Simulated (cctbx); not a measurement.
# Co: X-ray structure factors against experiment

Co in the hexagonal space group P6₃/mmc, a = 2.503 Å and c = 4.059 Å. The computed values come from a density by PBE in GPAW (a 700 eV cutoff and 18 × 18 × 10 k-points); “free atoms” stands for superposed spherical atoms, computed with PBE as well. The run is spin-polarised and started ferromagnetic. The measured values come from quantitative convergent-beam electron diffraction near zone axes, 10 to 20 patterns a value, Debye–Waller factors refined with them and taken out, at 100 K (X. Sang, A. Kulovits, G. Wang and J. Wiezorek, arXiv:1210.6381 (2012)). Values are half those of the cell.

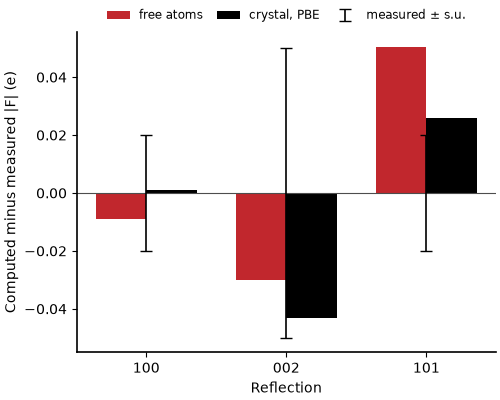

| reflection | measured (e) | free atoms (e) | crystal (e) |
| --- | --- | --- | --- |
| 100 | 9.97 ± 0.02 | 9.961 | 9.971 |
| 002 | 19.41 ± 0.05 | 19.380 | 19.367 |
| 101 | 16.29 ± 0.02 | 16.340 | 16.316 |

Summed over the reflections shown, the free atoms miss the measurement by 0.20 % and the crystal's density by 0.15 %. The largest miss of the computed density is on 002: 19.367 e against 19.41 ± 0.05 e measured.

Measured cost of this study's runs, whether or not they are used above (Co), on shared hosts:

| program | run | level | atoms | k-mesh | cutoff | hardware | wall time |
| --- | --- | --- | --- | --- | --- | --- | --- |
| GPAW | SCF and density | PBE, spin-polarised | 2 | 18×18×10 | 700 eV | 4 MPI ranks of Arm Neoverse V1 | 44 s |
| cctbx | structure factors | – | – | – | – | 1 thread of Arm Neoverse V1 | 0.29 s |

Each time is that of one step. Some steps read the files of earlier runs, which need not all be listed here.
